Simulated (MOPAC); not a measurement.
**C3H9B (trimethylborane) at PM7**

Aim: a geometry optimisation of C3H9B (trimethylborane). 

Program for the calculation: MOPAC 23.2.5.

7 further runs of the same task are left out: 7 set aside as unsound or not needed.

**Experimental background.**

From CRC Handbook of Chemistry and Physics, for the gas at 298.15 K: heat of formation -29.7 kcal/mol.

The runs below are set against these values where they give the same quantity.

### 1 The molecule

C3H9B: 13 atoms, total charge 0, spin state singlet. As SMILES, `CB(C)C`. All atoms were displaced at random from a relaxed shape. The run starts from this shape.

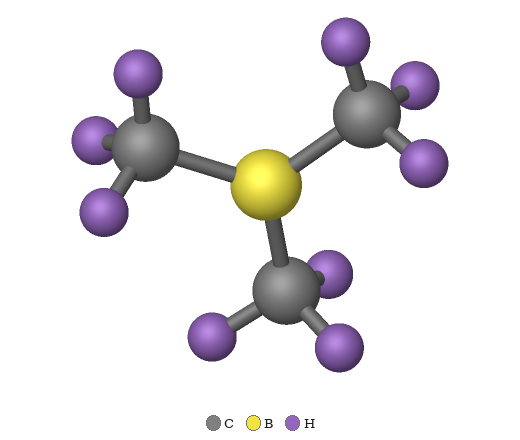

Viewed from a chosen angle; carbon grey, boron yellow, hydrogen purple.

### 2 A structure relaxation at PM7

mol.mop

```
PM7 GNORM=0.02 DISP PRECISE EF MULLIK CYCLES=300 AUX(PRECISION=6) T=10M THREADS=1
C3H9B
CB(C)C
C     -0.907836     1.219184    -0.459326
B      0.008611     0.017000     0.003688
C      1.165725     0.263841     1.060537
C     -0.239393    -1.405010    -0.582258
H     -0.901537     1.314630    -1.533134
H     -0.668976     2.173655    -0.005077
H     -1.972242     1.007768    -0.215157
H      1.034797    -0.438408     1.929510
H      1.272188     1.267901     1.420103
H      2.132074    -0.031156     0.631585
H     -0.181887    -1.409840    -1.669343
H     -1.236989    -1.781910    -0.356451
H      0.464687    -2.184187    -0.236312
```

Started as:

```
$ mopac mol.mop
```

mol.out:

```text
MOPAC v23.2.5
PM7 CALCULATION RESULTS

 *  PM7        - The PM7 Hamiltonian to be used
 *  PRECISE    - TIGHTER CRITERIA TO BE USED
 *  EF         - USE EF ROUTINE FOR MINIMUM SEARCH
 *  THREADS=1  - MULTI-THREADING NOT USED
 *  CYCLES=    - DO A MAXIMUM OF 300 STEPS
 *  GNORM      - EXIT WHEN GRADIENT NORM DROPS BELOW 0.020
 *  AUX        - OUTPUT AUXILIARY INFORMATION
 *  DISP       - PRINT DISPERSION AND HYDROGEN BOND ENERGIES
 *  MULLIK     - THE MULLIKEN ANALYSIS TO BE PERFORMED
PM7 GNORM=0.02 DISP PRECISE EF MULLIK CYCLES=300 AUX(PRECISION=6) T=10M THREADS=1
 C3H9B
 CB(C)C
   ATOM   CHEMICAL          X               Y               Z
  NUMBER   SYMBOL      (ANGSTROMS)     (ANGSTROMS)     (ANGSTROMS)

     1       C         -0.90783600  *   1.21918400  *  -0.45932600  *
     2       B          0.00861100  *   0.01700000  *   0.00368800  *
     3       C          1.16572500  *   0.26384100  *   1.06053700  *
     4       C         -0.23939300  *  -1.40501000  *  -0.58225800  *
     5       H         -0.90153700  *   1.31463000  *  -1.53313400  *
     6       H         -0.66897600  *   2.17365500  *  -0.00507700  *
     7       H         -1.97224200  *   1.00776800  *  -0.21515700  *
     8       H          1.03479700  *  -0.43840800  *   1.92951000  *
     9       H          1.27218800  *   1.26790100  *   1.42010300  *
    10       H          2.13207400  *  -0.03115600  *   0.63158500  *
    11       H         -0.18188700  *  -1.40984000  *  -1.66934300  *
    12       H         -1.23698900  *  -1.78191000  *  -0.35645100  *
    13       H          0.46468700  *  -2.18418700  *  -0.23631200  *

          CARTESIAN COORDINATES

    NO.       ATOM           X           Y           Z

     1         C         -0.9078      1.2192     -0.4593
     2         B          0.0086      0.0170      0.0037
     3         C          1.1657      0.2638      1.0605
     4         C         -0.2394     -1.4050     -0.5823
     5         H         -0.9015      1.3146     -1.5331
     6         H         -0.6690      2.1737     -0.0051
     7         H         -1.9722      1.0078     -0.2152
     8         H          1.0348     -0.4384      1.9295
     9         H          1.2722      1.2679      1.4201
    10         H          2.1321     -0.0312      0.6316
    11         H         -0.1819     -1.4098     -1.6693
    12         H         -1.2370     -1.7819     -0.3565
    13         H          0.4647     -2.1842     -0.2363

           Empirical Formula: C3 H9 B  =    13 atoms

      MOLECULAR POINT GROUP   :   Cs

      RHF CALCULATION, NO. OF DOUBLY OCCUPIED LEVELS = 12

          Geometry optimization using EF

          DIAGONAL MATRIX USED AS START HESSIAN

 CYCLE:     1 TIME:   0.004 TIME LEFT: 10.00M  GRAD.:    54.888 HEAT: -21.99331
 CYCLE:     2 TIME:   0.000 TIME LEFT: 10.00M  GRAD.:    28.457 HEAT: -23.12630
 CYCLE:     3 TIME:   0.000 TIME LEFT: 10.00M  GRAD.:     9.248 HEAT: -23.51351
 CYCLE:     4 TIME:   0.004 TIME LEFT: 10.00M  GRAD.:    10.628 HEAT: -23.56560
 CYCLE:     5 TIME:   0.000 TIME LEFT: 10.00M  GRAD.:     5.505 HEAT: -23.61935
 CYCLE:     6 TIME:   0.004 TIME LEFT: 10.00M  GRAD.:     4.742 HEAT: -23.63677
 CYCLE:     7 TIME:   0.000 TIME LEFT: 10.00M  GRAD.:     5.110 HEAT: -23.64711
 CYCLE:     8 TIME:   0.000 TIME LEFT: 10.00M  GRAD.:     2.622 HEAT: -23.65804
 CYCLE:     9 TIME:   0.004 TIME LEFT: 10.00M  GRAD.:     1.922 HEAT: -23.66415
 CYCLE:    10 TIME:   0.000 TIME LEFT: 10.00M  GRAD.:     3.567 HEAT: -23.66462
[... 135 lines of further cycles ...]
 CYCLE:   146 TIME:   0.000 TIME LEFT: 10.00M  GRAD.:     0.405 HEAT: -23.89204
 CYCLE:   147 TIME:   0.000 TIME LEFT: 10.00M  GRAD.:     0.051 HEAT: -23.89222
 CYCLE:   148 TIME:   0.004 TIME LEFT: 10.00M  GRAD.:     0.311 HEAT: -23.89193
 CYCLE:   149 TIME:   0.000 TIME LEFT: 10.00M  GRAD.:     0.160 HEAT: -23.89219
 CYCLE:   150 TIME:   0.000 TIME LEFT: 10.00M  GRAD.:     1.632 HEAT: -23.88948
 CYCLE:   151 TIME:   0.004 TIME LEFT: 10.00M  GRAD.:     0.108 HEAT: -23.89222
 CYCLE:   152 TIME:   0.000 TIME LEFT: 10.00M  GRAD.:     0.069 HEAT: -23.89223
 CYCLE:   153 TIME:   0.000 TIME LEFT: 10.00M  GRAD.:     0.258 HEAT: -23.89205
 CYCLE:   154 TIME:   0.000 TIME LEFT: 10.00M  GRAD.:     0.021 HEAT: -23.89222
 CYCLE:   155 TIME:   0.004 TIME LEFT: 10.00M  GRAD.:     0.017 HEAT: -23.89222

     GRADIENT =  0.01736 IS LESS THAN CUTOFF =  0.02000

 -------------------------------------------------------------------------------
 PM7 GNORM=0.02 DISP PRECISE EF MULLIK CYCLES=300 AUX(PRECISION=6) T=10M THREADS=1
 C3H9B
 CB(C)C

     GEOMETRY OPTIMISED USING EIGENVECTOR FOLLOWING (EF).
     SCF FIELD WAS ACHIEVED

                              PM7 CALCULATION

          FINAL HEAT OF FORMATION =        -23.89222 KCAL/MOL =     -99.96507 KJ/MOL

          TOTAL ENERGY            =     -12614.20538 KCAL/MOL = ELECTRONIC ENERGY + CORE-CORE REPULSION
          ENERGY OF ATOMS         =      12590.85840 KCAL/MOL
                              SUM =        -23.34697 KCAL/MOL
          DISPERSION ENERGY       =         -0.54525 KCAL/MOL
                              SUM =        -23.89222 KCAL/MOL = FINAL HEAT OF FORMATION

          TOTAL ENERGY            =       -547.00372 EV
          ELECTRONIC ENERGY       =      -2009.81308 EV
          CORE-CORE REPULSION     =       1462.80936 EV
          COSMO AREA              =        116.30 SQUARE ANGSTROMS
          COSMO VOLUME            =        102.54 CUBIC ANGSTROMS

          GRADIENT NORM           =          0.01736          =       0.00482 PER ATOM
          IONIZATION POTENTIAL    =         10.777155 EV
          HOMO LUMO ENERGIES (EV) =        -10.777 -0.140
          NO. OF FILLED LEVELS    =         12
          MOLECULAR WEIGHT        =         55.9141         POINT GROUP:  C1

          MOLECULAR DIMENSIONS (Angstroms)

            Atom       Atom       Distance
            H    11    H     9     4.35098
            H    10    H     7     3.89908
            H     6    H    12     3.15118

          SCF CALCULATIONS        =        164

          WALL-CLOCK TIME         =      0.191 SECONDS
          COMPUTATION TIME        =      0.176 SECONDS

   ATOM   CHEMICAL          X               Y               Z
  NUMBER   SYMBOL      (ANGSTROMS)     (ANGSTROMS)     (ANGSTROMS)

     1       C         -0.92039331  *   1.22023473  *  -0.46501820  *
     2       B          0.00142566  *   0.01079302  *   0.00180717  *
     3       C          1.08255868  *   0.23102257  *   1.14774477  *
     4       C         -0.15771681  *  -1.41896167  *  -0.67709092  *
     5       H         -1.63731665  *   0.93431635  *  -1.23666653  *
     6       H         -0.29209009  *   2.02791445  *  -0.85663436  *
     7       H         -1.47267575  *   1.61833928  *   0.39293557  *
     8       H          0.91128487  *  -0.48112231  *   1.96199438  *
     9       H          1.06395759  *   1.24123003  *   1.56043447  *
    10       H          2.08362937  *   0.03851176  *   0.74601099  *
    11       H         -0.06031040  *  -1.33055166  *  -1.76416495  *
    12       H         -1.15966980  *  -1.80960718  *  -0.46607489  *
    13       H          0.57733039  *  -2.14242325  *  -0.31997853  *

                             CARTESIAN COORDINATES

   1    C       -0.920393314     1.220234731    -0.465018195
   2    B        0.001425657     0.010793021     0.001807172
   3    C        1.082558679     0.231022568     1.147744765
   4    C       -0.157716814    -1.418961673    -0.677090917
   5    H       -1.637316652     0.934316348    -1.236666532
   6    H       -0.292090091     2.027914451    -0.856634360
   7    H       -1.472675749     1.618339279     0.392935571
   8    H        0.911284872    -0.481122307     1.961994378
   9    H        1.063957592     1.241230029     1.560434472
  10    H        2.083629374     0.038511756     0.746010989
  11    H       -0.060310397    -1.330551660    -1.764164949
  12    H       -1.159669802    -1.809607182    -0.466074886
  13    H        0.577330385    -2.142423253    -0.319978526

           Empirical Formula: C3 H9 B  =    13 atoms

      MOLECULAR POINT GROUP   :   C1

                  EIGENVALUES
 -25.24614 -23.63001 -23.62920 -14.23966 -14.11787 -14.11728 -13.48094 -13.11198
 -13.11038 -12.74639 -10.77801 -10.77715  -0.14021   2.90488   2.90495   5.59746
   6.00675   6.00738   6.07691   6.14920   6.14979   6.16784   7.26733   7.32114
   7.32134

              NET ATOMIC CHARGES AND DIPOLE CONTRIBUTIONS

  ATOM NO.   TYPE          CHARGE      No. of ELECS.   s-Pop       p-Pop
    1          C          -0.527051        4.5271     1.05372     3.47334
    2          B           0.221365        2.7786     0.75159     2.02705
    3          C          -0.527098        4.5271     1.05372     3.47338
    4          C          -0.527061        4.5271     1.05372     3.47334
    5          H           0.143394        0.8566     0.85661
    6          H           0.155387        0.8446     0.84461
    7          H           0.154504        0.8455     0.84550
    8          H           0.154425        0.8456     0.84557
    9          H           0.143400        0.8566     0.85660
   10          H           0.155447        0.8446     0.84455
   11          H           0.153954        0.8460     0.84605
   12          H           0.155881        0.8441     0.84412
   13          H           0.143451        0.8565     0.85655
 DIPOLE           X         Y         Z       TOTAL
 POINT-CHG.     0.001    -0.000     0.001     0.001
 HYBRID         0.000    -0.000     0.001     0.001
 SUM            0.001    -0.001     0.002     0.002

          ATOMIC ORBITAL ELECTRON POPULATIONS

     Atom    s        px        py        pz
    1  C   1.05372   1.15354   1.16015   1.15965
    2  B   0.75159   0.57341   0.88832   0.56531
    3  C   1.05372   1.15567   1.16624   1.15147
    4  C   1.05372   1.16298   1.14983   1.16053
    5  H   0.85661
    6  H   0.84461
    7  H   0.84550
    8  H   0.84557
    9  H   0.85660
   10  H   0.84455
   11  H   0.84605
   12  H   0.84412
   13  H   0.85655

           MULLIKEN POPULATION ANALYSIS

        MULLIKEN POPULATIONS AND CHARGES

      NO.  ATOM   POPULATION      CHARGE
        1    C     4.696764     -0.696764
        2    B     2.631505      0.368495
        3    C     4.696813     -0.696813
        4    C     4.696776     -0.696776
        5    H     0.814407      0.185593
        6    H     0.805518      0.194482
        7    H     0.806116      0.193884
        8    H     0.806143      0.193857
        9    H     0.814403      0.185597
       10    H     0.805508      0.194492
       11    H     0.806462      0.193538
       12    H     0.805216      0.194784
       13    H     0.814365      0.185635

          Chemical-Potential Equalization

          Energy                    =                  NaN   kcal/mol
          Pot(1)                    =                  NaN   eV
          Dipole correction(1)      =                  NaN   au

 *                    *
 * JOB ENDED NORMALLY *
 *                    *

 TOTAL JOB TIME:             0.19 SECONDS

 == MOPAC DONE ==
```

Wall time 0.22 s (1 thread of Intel Xeon 6975P-C (Granite Rapids), shared host).

Steps, from the record of the run:

```
step  energy from the first frame kept (eV)  largest force (eV/Å)
   0                                 0.0000                1.2396
   7                                -0.0722                0.0550
  14                                -0.0731                0.0251
  21                                -0.0732                0.0021
  28                                -0.0732                0.0022
  35                                -0.0733                0.0073
  42                                -0.0736                0.0153
  49                                -0.0759                0.0104
  56                                -0.0781                0.0328
  63                                -0.0795                0.0089
  70                                -0.0797                0.0086
  77                                -0.0796                0.0420
  84                                -0.0808                0.0338
  91                                -0.0817                0.0309
  98                                -0.0821                0.0227
 105                                -0.0822                0.0063
 112                                -0.0822                0.0260
 119                                -0.0823                0.0036
 126                                -0.0823                0.0029
 133                                -0.0823                0.0006
 140                                -0.0823                0.0010
 147                                -0.0823                0.0056
 154                                -0.0823                0.0004
```

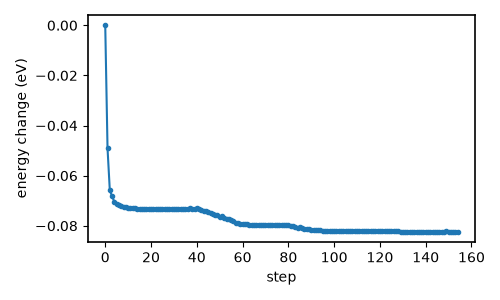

Energy along the run.

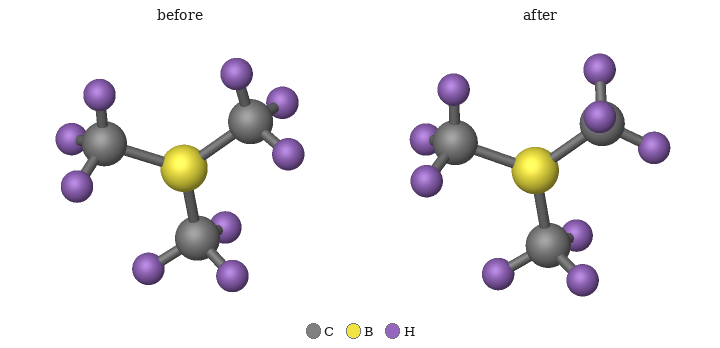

Before and after, at one scale.

After the run. Bond lengths: C1–B2 1.591 Å, B2–C3 1.591 Å, B2–C4 1.591 Å, C1–H5 1.091 Å, C1–H6 1.096 Å, C1–H7 1.095 Å, C3–H8 1.095 Å, C3–H9 1.091 Å, C3–H10 1.096 Å, C4–H11 1.095 Å, C4–H12 1.096 Å, C4–H13 1.091 Å. Some angles: C1–B2–C3 120.0°, C1–B2–C4 120.0°, C3–B2–C4 120.0°, B2–C1–H5 112.9°, B2–C1–H6 109.5°, B2–C1–H7 109.8°, B2–C3–H8 109.8°, B2–C3–H9 112.9°, B2–C3–H10 109.4°, B2–C4–H11 110.0°.

### 3 Results

Level: PM7.

| quantity | value |
| --- | --- |
| total energy at the end | -20.10202 Eh |
| dipole moment | 0.00 D |
| HOMO energy | -10.78 eV |
| LUMO energy | -0.14 eV |
| HOMO–LUMO gap | 10.64 eV |
| dispersion energy | -2.28 kJ/mol |
| heat of formation | -23.9 kcal/mol |

**Reading.** At the final geometry: Bond lengths: C1–B2 1.591 Å, B2–C3 1.591 Å, B2–C4 1.591 Å, C1–H5 1.091 Å, C1–H6 1.096 Å, C1–H7 1.095 Å, C3–H8 1.095 Å, C3–H9 1.091 Å, C3–H10 1.096 Å, C4–H11 1.095 Å, C4–H12 1.096 Å, C4–H13 1.091 Å. Some angles: C1–B2–C3 120.0°, C1–B2–C4 120.0°, C3–B2–C4 120.0°, B2–C1–H5 112.9°, B2–C1–H6 109.5°, B2–C1–H7 109.8°, B2–C3–H8 109.8°, B2–C3–H9 112.9°, B2–C3–H10 109.4°, B2–C4–H11 110.0°. The optimisation took 154 steps and changed the energy by -0.082 eV. The measured heat of formation at 298 K is -29.7 kcal/mol (CRC Handbook of Chemistry and Physics); the method is off by +5.8 kcal/mol.
